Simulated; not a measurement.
# Band structure of TiI₂

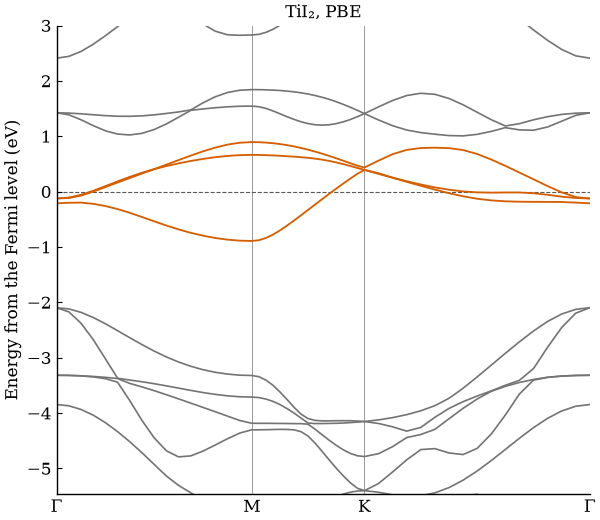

A single layer of TiI₂ with a hexagonal cell, 3.5 Å from its lowest to its highest nuclei, a = 3.848 Å in the plane. These bands were calculated with the PBE functional (a plane-wave cutoff of 420 eV and 7 × 7 × 1 k-points). Zero is the Fermi level.

There is no gap: three bands pass through the Fermi level on the path. The lowest of them runs from −0.89 eV at M to 0.39 eV at K. Another, higher up, runs from −0.12 eV at Γ to 0.66 eV at M. Spin–orbit coupling is left out.

Measured cost: 4.9 s on 4 threads of Arm Neoverse N1, shared host (SCF and bands, PBE, TiI2, 3 atoms, k-mesh 7×7×1, cutoff 420 eV).
